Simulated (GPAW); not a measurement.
AlWO4 (Cmmm), Al K edge of atom 2, with 6 O at 1.89 Å (octahedral, site symmetry mmm). Method: GPAW, LDA, excited-electron core hole (neutral cell), 30-atom cell with 6.6 Å between holes, 5×5×5 k points, dipole transitions, Gaussian full width 0.9 eV up to 4 eV, rising linearly to 3.5 eV at 25 eV, without spin-orbit coupling.

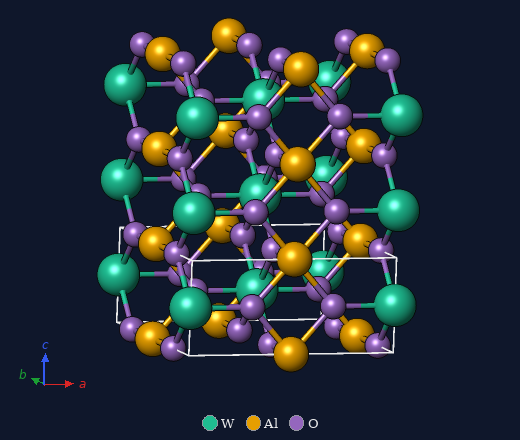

The structure (tungsten teal, aluminium orange, oxygen purple). 1×1×3 conventional cells are drawn. Some periodic images of atoms are drawn too.

```
W Al O
1.0
     3.17173   -3.32173    0.00000
     3.17173    3.32173    0.00000
     0.00000    0.00000    2.82216
W Al O
1 1 4
Direct
  0.00000 0.00000 0.50000
  0.50000 0.50000 0.00000
  0.21529 0.78471 0.00000
  0.78471 0.21529 0.00000
  0.69830 0.69830 0.50000
  0.30170 0.30170 0.50000
```

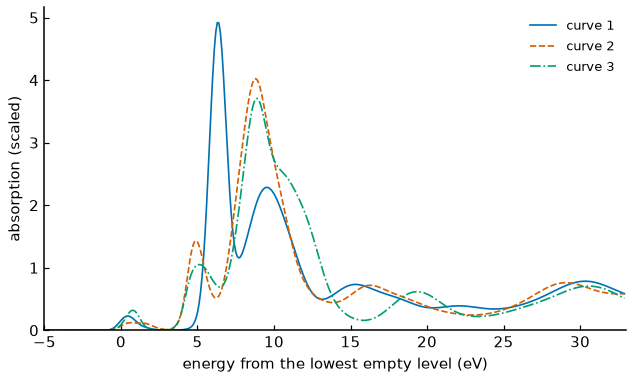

Energy from the lowest empty level; a common scale on which the isotropic spectrum has a mean of 1 over the first 20 eV.

Question: The curves are for the electric vector along different Cartesian axes of the cell as given, averaged over the symmetry-equivalent atoms. Which is which?

Curve 1: along x, main maxima 0.4 eV (0.23), 6.3 eV (4.92), 9.5 eV (2.28) and 15.3 eV (0.73). Curve 2: along y, main maxima 4.9 eV (1.43), 8.8 eV (4.02) and 16.3 eV (0.72). Curve 3: along z, main maxima 0.8 eV (0.32), 5.1 eV (1.05), 8.9 eV (3.71) and 19.4 eV (0.62). A K edge sees empty p states on the absorber. Each direction probes the empty orbitals that point along it. The primitive cell holds an odd number of electrons, so a spin-paired run has to come out metallic; that is right for a metal, but some such compounds are magnetic or distorted insulators. The structure is a computed Materials Project entry and may be a hypothetical form.

What the underlying runs cost (GPAW, LDA, AlWO4, cutoff 500 eV), all on 4 MPI ranks of Arm Neoverse V2, shared host:

| run | atoms | k-mesh | spectrum's k-mesh | empty bands | core hole | wall time |
| --- | --- | --- | --- | --- | --- | --- |
| SCF | 6 | 6×6×9 | – | – | – | 14 s |
| core-level spectrum | 30 | 4×4×4 | 5×5×5 | 204 | XCH | 21 min |

[Banner, clock and machine lines of the logs are left out without a mark of their own.]

[Logs are printed without paths, hosts, clocks, repeated set-up lines and the standing remarks that a program may print on its own settings, such as how far it seeks lower states.]

[Hosts, paths, dates, database ids (printed as entryN), source tags and the programs' standing remarks are cut or masked in the printed files.]

[Lists of maxima count a maximum above −3 eV only where it reaches 4 % of the highest in the window and stands out from its surroundings by 2 % of it (1.5 % where it reaches 55 %); shoulders and weaker maxima are passed over, and of the rest the first, up to two pre-edge ones and the few strongest are named.]
